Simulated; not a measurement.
Hf₃H₁₂O₁₂: geometry relaxation (part 1 of 2)

The run: geometry relaxation of Hf₃H₁₂O₁₂. Method and program: RKS PBE-D4/def2-SVP.

The geometry: GFN1-xTB start. Figures and captions count atoms from 1; the log counts them from 0 in places.

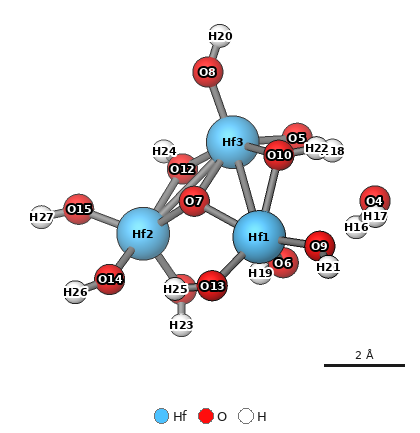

Fig. 1: The input geometry (ball-and-stick view, seen at a tilt; atoms are numbered from 1 in the order of the input). Sticks mark near contacts. Bond lengths as drawn: Hf–Hf 3.10 to 3.23 Å, Hf–O 1.89 to 2.23 Å and H–O 0.96 to 0.97 Å.

### Input
```yaml
crystal:
  periodic: [false, false, false]
  atoms:
    - {symbol: Hf, position_ang: [-0.577570, 0.987090, -1.260700]}
    - {symbol: Hf, position_ang: [2.127790, 0.136390, 1.003240]}
    - {symbol: Hf, position_ang: [-1.007070, -0.521410, 1.418890]}
    - {symbol: O, position_ang: [-2.861810, -1.217560, -1.983300]}
    - {symbol: O, position_ang: [-1.924650, -2.045000, 0.776170]}
    - {symbol: O, position_ang: [-0.069650, -0.805680, -1.720460]}
    - {symbol: O, position_ang: [0.305860, 0.782220, 0.598420]}
    - {symbol: O, position_ang: [-1.742830, -0.081740, 3.100000]}
    - {symbol: O, position_ang: [-1.876140, 1.456450, -2.594270]}
    - {symbol: O, position_ang: [-2.160590, 0.595560, 0.096170]}
    - {symbol: O, position_ang: [2.596560, -1.027580, -0.441580]}
    - {symbol: O, position_ang: [0.768210, -1.350040, 1.968000]}
    - {symbol: O, position_ang: [0.774480, 2.234170, -1.717960]}
    - {symbol: O, position_ang: [3.050000, 1.664040, 0.301940]}
    - {symbol: O, position_ang: [3.150050, 0.021700, 2.610850]}
    - {symbol: H, position_ang: [-1.944780, -1.512570, -2.100290]}
    - {symbol: H, position_ang: [-2.912210, -0.392270, -2.489630]}
    - {symbol: H, position_ang: [-2.433720, -2.168460, -0.032690]}
    - {symbol: H, position_ang: [0.731780, -1.255680, -1.413360]}
    - {symbol: H, position_ang: [-2.514980, -0.251380, 3.642500]}
    - {symbol: H, position_ang: [-1.949110, 2.102260, -3.301810]}
    - {symbol: H, position_ang: [-2.933930, 0.180720, -0.307060]}
    - {symbol: H, position_ang: [3.051690, -0.698190, -1.221390]}
    - {symbol: H, position_ang: [1.049780, -1.833610, 2.749650]}
    - {symbol: H, position_ang: [1.566590, 2.382210, -1.180860]}
    - {symbol: H, position_ang: [3.784880, 2.249240, 0.491990]}
    - {symbol: H, position_ang: [3.951360, 0.369120, 3.007530]}
basis:
  gaussian: {orbitals: def2-SVP}
hamiltonian: {xc: pbe, dispersion: d4}
scf: {lower_state_search: "off"}
output: {orbitals: {seedname: orbitals}}
relax: {f_tol: 0.03, max_steps: 70}
```

Hardware: 2 CPU threads and a GPU, shared host.

Launch command:
```bash
dft run in.yaml --threads 2 --pin off --events-out ev --progress --plain --max-ram 22528MiB --backend cuda --devices 0, --max-vram 18GiB
```

### The program's output
```
Functional definition: PBE
  name "PBE"
  cite "Perdew, Burke & Ernzerhof, Phys. Rev. Lett. 77, 3865 (1996) doi:10.1103/PhysRevLett.77.3865"
  parent pbe
  parameter kappa = 0.804
  parameter beta = 0.06672455060314922
  exchange = pbe_x(kappa = kappa, mu = beta*pi^2/3)
  correlation = pbe_c(beta = beta)
these checks for a lower state are left out or cut short: stability, starts, cluster_reference, orbital_swaps, neighbouring_geometries, increment
3354 factors; their error is unknown
mean field evaluation 1: about -28599.1235 eV, gradient 1.9e2 eV
mean field evaluation 2: about -28266.2714 eV, gradient 4.4e2 eV
mean field evaluation 4: about -28656.0005 eV, gradient 4.5e1 eV
mean field evaluation 8: about -28659.7401 eV, gradient 7.0e-1 eV
mean field evaluation 16: about -28659.5402 eV, gradient 1.5e-2 eV
mean field -28659.54018722 eV, -1053.2186757464 hartree, gradient 1.8e-6 eV, S^2 0.000000; 0 other end points of the search recorded, 0 dependent functions left out
the calculation of the forces begins
reference -28659.54030492 eV, -1053.2186800716 hartree; 72, 72 occupied and 252, 252 virtual orbitals, 3354 factors
relax step   1: F+E_penalty+E_count = -28660.38171106 eV  Δ(F+E_penalty+E_count) = +0.000e0 eV  max|allowed force component| = 1.673e0 eV/Å  Δτ_max = 0.0000 Å  (25 SCF iters, accepted)
these checks for a lower state are left out or cut short: stability, starts, cluster_reference, orbital_swaps, neighbouring_geometries, increment
3354 factors; their error is unknown
mean field evaluation 32: about -28661.0394 eV, gradient 2.0e-1 eV
mean field -28660.83956087 eV, -1053.2664268470 hartree, gradient 1.8e-6 eV, S^2 0.000000; 0 other end points of the search recorded, 0 dependent functions left out
[... from here on the field's lines of each further geometry are left out, up to the last ...]
relax step   2: F+E_penalty+E_count = -28661.62656669 eV  Δ(F+E_penalty+E_count) = -1.245e0 eV  max|allowed force component| = 5.834e-1 eV/Å  Δτ_max = 0.1949 Å  (25 SCF iters, accepted)
relax step   3: F+E_penalty+E_count = -28661.68078904 eV  Δ(F+E_penalty+E_count) = -5.422e-2 eV  max|allowed force component| = 8.232e-1 eV/Å  Δτ_max = 0.1906 Å  (26 SCF iters, accepted)
relax step   4: F+E_penalty+E_count = -28661.71330690 eV  Δ(F+E_penalty+E_count) = -3.252e-2 eV  max|allowed force component| = 1.116e0 eV/Å  Δτ_max = 0.1928 Å  (21 SCF iters, accepted)
relax step   5: F+E_penalty+E_count = -28661.77079420 eV  Δ(F+E_penalty+E_count) = -5.749e-2 eV  max|allowed force component| = 3.896e-1 eV/Å  Δτ_max = 0.2000 Å  (26 SCF iters, accepted)
relax step   6: F+E_penalty+E_count = -28661.80240717 eV  Δ(F+E_penalty+E_count) = -3.161e-2 eV  max|allowed force component| = 2.072e-1 eV/Å  Δτ_max = 0.2000 Å  (26 SCF iters, accepted)
relax step   7: F+E_penalty+E_count = -28661.81864181 eV  Δ(F+E_penalty+E_count) = -1.623e-2 eV  max|allowed force component| = 4.951e-1 eV/Å  Δτ_max = 0.1654 Å  (21 SCF iters, accepted)
relax step   8: F+E_penalty+E_count = -28661.83072696 eV  Δ(F+E_penalty+E_count) = -1.209e-2 eV  max|allowed force component| = 5.385e-1 eV/Å  Δτ_max = 0.1148 Å  (22 SCF iters, accepted)
relax step   9: F+E_penalty+E_count = -28661.84383052 eV  Δ(F+E_penalty+E_count) = -1.310e-2 eV  max|allowed force component| = 5.463e-1 eV/Å  Δτ_max = 0.1817 Å  (21 SCF iters, accepted)
relax step  10: F+E_penalty+E_count = -28661.85580111 eV  Δ(F+E_penalty+E_count) = -1.197e-2 eV  max|allowed force component| = 5.142e-1 eV/Å  Δτ_max = 0.1636 Å  (22 SCF iters, accepted)
relax step  11: F+E_penalty+E_count = -28661.86833264 eV  Δ(F+E_penalty+E_count) = -1.253e-2 eV  max|allowed force component| = 5.464e-1 eV/Å  Δτ_max = 0.1858 Å  (21 SCF iters, accepted)
relax step  12: F+E_penalty+E_count = -28661.87521799 eV  Δ(F+E_penalty+E_count) = -6.885e-3 eV  max|allowed force component| = 6.162e-1 eV/Å  Δτ_max = 0.1178 Å  (21 SCF iters, accepted)
relax step  13: F+E_penalty+E_count = -28661.88925004 eV  Δ(F+E_penalty+E_count) = -1.403e-2 eV  max|allowed force component| = 2.759e-1 eV/Å  Δτ_max = 0.2000 Å  (27 SCF iters, accepted)
relax step  14: F+E_penalty+E_count = -28661.90183716 eV  Δ(F+E_penalty+E_count) = -1.259e-2 eV  max|allowed force component| = 1.878e-1 eV/Å  Δτ_max = 0.0568 Å  (21 SCF iters, accepted)
relax step  15: F+E_penalty+E_count = -28661.92558445 eV  Δ(F+E_penalty+E_count) = -2.375e-2 eV  max|allowed force component| = 3.001e-1 eV/Å  Δτ_max = 0.2000 Å  (25 SCF iters, accepted)
relax step  16: F+E_penalty+E_count = -28661.93755525 eV  Δ(F+E_penalty+E_count) = -1.197e-2 eV  max|allowed force component| = 1.861e-1 eV/Å  Δτ_max = 0.0501 Å  (21 SCF iters, accepted)
relax step  17: F+E_penalty+E_count = -28661.94644173 eV  Δ(F+E_penalty+E_count) = -8.886e-3 eV  max|allowed force component| = 5.143e-1 eV/Å  Δτ_max = 0.1278 Å  (21 SCF iters, accepted)
relax step  18: F+E_penalty+E_count = -28661.95767389 eV  Δ(F+E_penalty+E_count) = -1.123e-2 eV  max|allowed force component| = 2.924e-1 eV/Å  Δτ_max = 0.1072 Å  (21 SCF iters, accepted)
relax step  19: F+E_penalty+E_count = -28661.97453224 eV  Δ(F+E_penalty+E_count) = -1.686e-2 eV  max|allowed force component| = 2.250e-1 eV/Å  Δτ_max = 0.1950 Å  (21 SCF iters, accepted)
relax step  20: F+E_penalty+E_count = -28661.98491399 eV  Δ(F+E_penalty+E_count) = -1.038e-2 eV  max|allowed force component| = 4.426e-1 eV/Å  Δτ_max = 0.1950 Å  (21 SCF iters, accepted)
relax step  21: F+E_penalty+E_count = -28661.99384860 eV  Δ(F+E_penalty+E_count) = -8.935e-3 eV  max|allowed force component| = 6.366e-1 eV/Å  Δτ_max = 0.1824 Å  (22 SCF iters, accepted)
relax step  22: F+E_penalty+E_count = -28662.00565563 eV  Δ(F+E_penalty+E_count) = -1.181e-2 eV  max|allowed force component| = 3.649e-1 eV/Å  Δτ_max = 0.0728 Å  (21 SCF iters, accepted)
relax step  23: F+E_penalty+E_count = -28662.01938955 eV  Δ(F+E_penalty+E_count) = -1.373e-2 eV  max|allowed force component| = 1.293e-1 eV/Å  Δτ_max = 0.2000 Å  (26 SCF iters, accepted)
relax step  24: F+E_penalty+E_count = -28662.03235701 eV  Δ(F+E_penalty+E_count) = -1.297e-2 eV  max|allowed force component| = 1.612e-1 eV/Å  Δτ_max = 0.1554 Å  (22 SCF iters, accepted)
relax step  25: F+E_penalty+E_count = -28662.03722617 eV  Δ(F+E_penalty+E_count) = -4.869e-3 eV  max|allowed force component| = 3.056e-1 eV/Å  Δτ_max = 0.1969 Å  (21 SCF iters, accepted)
relax step  26: F+E_penalty+E_count = -28662.04126933 eV  Δ(F+E_penalty+E_count) = -4.043e-3 eV  max|allowed force component| = 1.790e-1 eV/Å  Δτ_max = 0.0475 Å  (21 SCF iters, accepted)
relax step  27: F+E_penalty+E_count = -28662.03099857 eV  Δ(F+E_penalty+E_count) = +1.027e-2 eV  max|allowed force component| = 5.059e-1 eV/Å  Δτ_max = 0.1380 Å  (26 SCF iters, rejected (line search))
relax step  28: F+E_penalty+E_count = -28662.04276991 eV  Δ(F+E_penalty+E_count) = -1.501e-3 eV  max|allowed force component| = 1.643e-1 eV/Å  Δτ_max = 0.0673 Å  (21 SCF iters, accepted)
relax step  29: F+E_penalty+E_count = -28662.04388473 eV  Δ(F+E_penalty+E_count) = -1.115e-3 eV  max|allowed force component| = 9.291e-2 eV/Å  Δτ_max = 0.0945 Å  (20 SCF iters, accepted)
relax step  30: F+E_penalty+E_count = -28662.04628740 eV  Δ(F+E_penalty+E_count) = -2.403e-3 eV  max|allowed force component| = 8.526e-2 eV/Å  Δτ_max = 0.0562 Å  (21 SCF iters, accepted)
relax step  31: F+E_penalty+E_count = -28662.04643386 eV  Δ(F+E_penalty+E_count) = -1.465e-4 eV  max|allowed force component| = 6.589e-2 eV/Å  Δτ_max = 0.0296 Å  (21 SCF iters, accepted)
relax step  32: F+E_penalty+E_count = -28662.04707126 eV  Δ(F+E_penalty+E_count) = -6.374e-4 eV  max|allowed force component| = 9.400e-2 eV/Å  Δτ_max = 0.0177 Å  (21 SCF iters, accepted)
relax step  33: F+E_penalty+E_count = -28662.04780110 eV  Δ(F+E_penalty+E_count) = -7.298e-4 eV  max|allowed force component| = 6.153e-2 eV/Å  Δτ_max = 0.0415 Å  (21 SCF iters, accepted)
the calculation of the forces begins
reference -28661.31679532 eV, -1053.2839648899 hartree; 72, 72 occupied and 252, 252 virtual orbitals, 3354 factors
relax step  34: F+E_penalty+E_count = -28662.04811836 eV  Δ(F+E_penalty+E_count) = -3.173e-4 eV  max|allowed force component| = 4.348e-2 eV/Å  Δτ_max = 0.0139 Å  (21 SCF iters, accepted)
these checks for a lower state are left out or cut short: stability, starts, cluster_reference, orbital_swaps, neighbouring_geometries, increment
3354 factors; their error is unknown
mean field -28661.31707420 eV, -1053.2839751384 hartree, gradient 1.7e-6 eV, S^2 0.000000; 0 other end points of the search recorded, 0 dependent functions left out
the calculation of the forces begins
reference -28661.31719801 eV, -1053.2839796882 hartree; 72, 72 occupied and 252, 252 virtual orbitals, 3354 factors
relax step  35: F+E_penalty+E_count = -28662.04838533 eV  Δ(F+E_penalty+E_count) = -2.670e-4 eV  max|allowed force component| = 2.529e-2 eV/Å  Δτ_max = 0.0217 Å  (21 SCF iters, accepted)
```

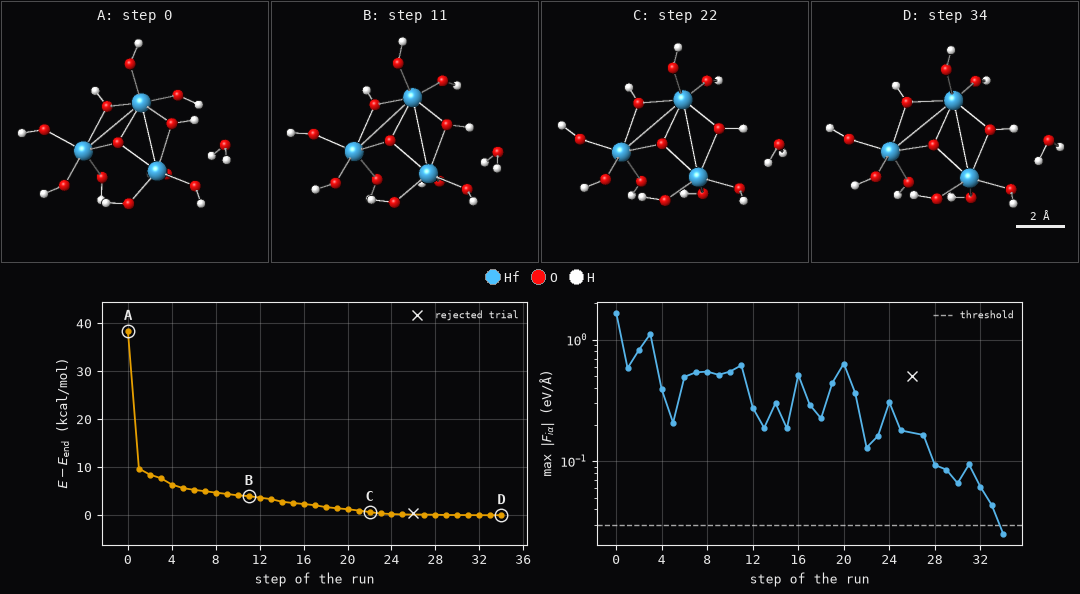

Fig. 2: Frames of the relaxation (ball-and-stick view, seen at a tilt) above the curves, on which the letters mark them (the first geometry is step 0 here and step 1 in the log).

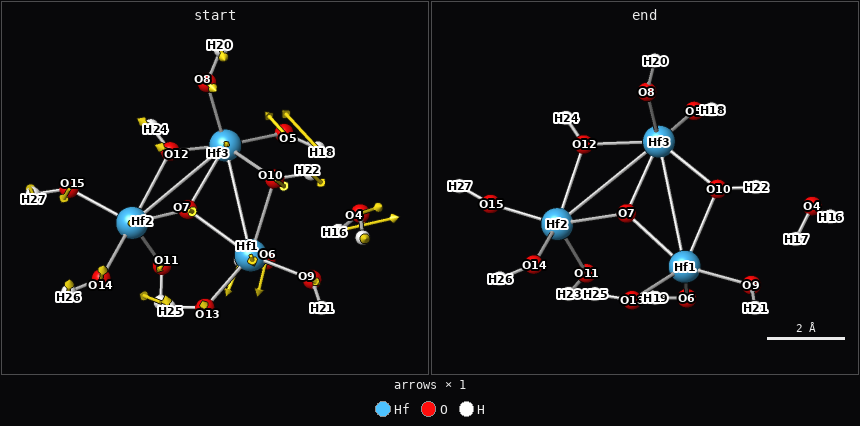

Fig. 3: Before (left) and after (right) the relaxation, at one scale (ball-and-stick view, seen at a tilt). The yellow arrows give the displacements, at true length. H16 moves most after the best rigid fit: 2.03 Å. By element the largest moves are H 2.03 Å, O 1.47 Å, Hf 0.43 Å. Distances before and after: Hf1–Hf3 3.105 → 3.425 Å, Hf2–Hf3 3.230 → 3.479 Å, Hf3–O12 2.035 → 2.178 Å, Hf1–O9 1.920 → 2.055 Å. Among the angles that change: O12–Hf2–O14 168.8° → 133.3°, Hf3–O5–H18 130.2° → 157.7°, Hf2–O15–H27 140.7° → 165.6°. After 34 geometry steps the energy has fallen by 38.4 kcal/mol. The largest force component goes from 1.7 to 0.025 eV/Å. The line search rejected the trial step at point 26 (counted from 0) and went back. (Atoms are counted from 1 in the order of the input.)

```
Total energy: -28662.04850914 eV, -1053.3108548766 hartree
Atom 0 at    -0.376749     0.759374    -1.589382 Å, force    -0.002208    -0.002420     0.005458 eV/Å
Atom 1 at     2.279801     0.071040     1.059690 Å, force    -0.000627     0.006464     0.008343 eV/Å
Atom 2 at    -1.096754    -0.678605     1.435060 Å, force    -0.000168    -0.003123    -0.001398 eV/Å
Atom 3 at    -3.927326    -0.211009    -2.070574 Å, force     0.000343     0.006554     0.014986 eV/Å
Atom 4 at    -1.588694    -2.561843     1.495550 Å, force     0.003688     0.025291     0.007741 eV/Å
Atom 5 at     0.686563    -0.660302    -2.422517 Å, force    -0.001334     0.003170    -0.002494 eV/Å
Atom 6 at     0.349210     0.335852     0.358989 Å, force     0.000880     0.001007    -0.006828 eV/Å
Atom 7 at    -2.049068     0.359762     2.775184 Å, force    -0.007897    -0.004538     0.002581 eV/Å
Atom 8 at    -1.894607     1.263853    -2.879418 Å, force    -0.007961    -0.004422    -0.000784 eV/Å
Atom 9 at    -1.972861    -0.163110    -0.383756 Å, force    -0.006444    -0.001700     0.000505 eV/Å
Atom 10 at     2.838737    -1.020465    -0.512313 Å, force    -0.000377     0.002053     0.000155 eV/Å
Atom 11 at     0.844070    -0.937533     2.387777 Å, force    -0.001898     0.000076    -0.001799 eV/Å
Atom 12 at     0.668047     2.413533    -1.490837 Å, force     0.002784    -0.002373    -0.001984 eV/Å
Atom 13 at     2.628054     1.993691     0.621384 Å, force     0.002263    -0.007955     0.000823 eV/Å
Atom 14 at     3.681992    -0.238237     2.400086 Å, force     0.001660    -0.000831    -0.004328 eV/Å
Atom 15 at    -3.839389    -1.017645    -2.611861 Å, force    -0.000747    -0.012175    -0.006962 eV/Å
Atom 16 at    -3.305383     0.439816    -2.531241 Å, force     0.012827     0.013169    -0.005763 eV/Å
Atom 17 at    -1.620874    -3.485634     1.217349 Å, force    -0.001390    -0.022189    -0.006975 eV/Å
Atom 18 at     1.540636    -0.913065    -1.995420 Å, force     0.001645    -0.002017     0.002893 eV/Å
Atom 19 at    -2.791819     0.517147     3.372517 Å, force     0.007004     0.003113    -0.003246 eV/Å
Atom 20 at    -1.987365     2.093927    -3.376118 Å, force    -0.000723     0.000347    -0.001299 eV/Å
Atom 21 at    -2.855834    -0.291293    -0.883501 Å, force     0.002440    -0.001492     0.000251 eV/Å
Atom 22 at     3.720383    -1.350627    -0.751129 Å, force     0.001650    -0.001028    -0.001086 eV/Å
Atom 23 at     1.073507    -1.450020     3.181136 Å, force    -0.000123     0.001174     0.000039 eV/Å
Atom 24 at     1.392813     2.553555    -0.836008 Å, force    -0.001951     0.002453     0.001395 eV/Å
Atom 25 at     3.413259     2.530667     0.816148 Å, force    -0.001199     0.002136    -0.000174 eV/Å
Atom 26 at     4.189643    -0.352828     3.213195 Å, force    -0.002139    -0.000744    -0.000047 eV/Å
Dipole moment:     0.329958    -0.567883     0.840607 e Å
Checks for a lower state left out: stability, starts, cluster_reference, orbital_swaps, neighbouring_geometries, increment
```

The PBE-D4/def2-SVP relaxation behind this (27 atoms in its input) took 1.9 min of wall time on one NVIDIA H100 GPU, with 2 threads of AMD EPYC 7R13. The machine and GPU were shared with other jobs. The program was a development build.
